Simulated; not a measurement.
# AlN: Seebeck coefficient of electrons by LDA and r²SCAN

AlN, cubic, space group Fm3̄m (No. 225); a = 4.011 Å. The same cell, computed in the unnamed code with LDA and r²SCAN; rigid bands, constant relaxation time.

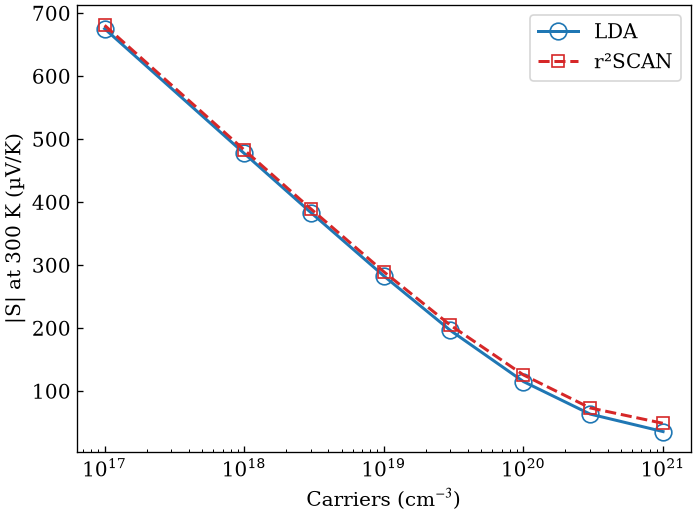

| functional | gap (eV) | |S| at 10²⁰ cm⁻³ (µV/K) |
| --- | --- | --- |
| LDA | 4.71 | 115 |
| r²SCAN | 5.73 | 126 |

At 10²⁰ cm⁻³ |S| of electrons runs from 115 µV/K with LDA to 126 µV/K with r²SCAN, so the shape of the band edge depends on the functional. This is not the usual form of AlN, which has the space group P6₃mc.

Measured cost of this study's runs, whether or not they are used above (unnamed code, AlN, 2 atoms), all on 2 threads of Arm Neoverse V2, shared host:

| run | level | k-mesh | cutoff | dense mesh | runs | wall time |
| --- | --- | --- | --- | --- | --- | --- |
| SCF | LDA | 8×8×8 | 420 eV | – | 1 | 0.78 s |
| cell relaxation | LDA | 8×8×8 | 420 eV | – | 1 | 0.99 s |
| cell relaxation | LDA | 10×10×10 | 420 eV | – | 2 | 0.65 to 1.1 s each |
| SCF | LDA | 10×10×10 | 420 eV | – | 1 | 0.89 s |
| SCF, dense-mesh levels and bands, from a saved state | LDA | 10×10×10 | 420 eV | 24×24×24 | 1 | 1.5 s |
| SCF and states at listed k-points, from a saved state | LDA | 10×10×10 | 420 eV | – | 1 | 0.74 s |
| SCF | r2SCAN | 10×10×10 | 500 eV | – | 2 | 0.87 to 0.96 s each |
| SCF, dense-mesh levels and bands, from a saved state | r2SCAN | 10×10×10 | 500 eV | 24×24×24 | 1 | 2.9 s |
| SCF and states at listed k-points, from a saved state | r2SCAN | 10×10×10 | 500 eV | – | 1 | 1.3 s |
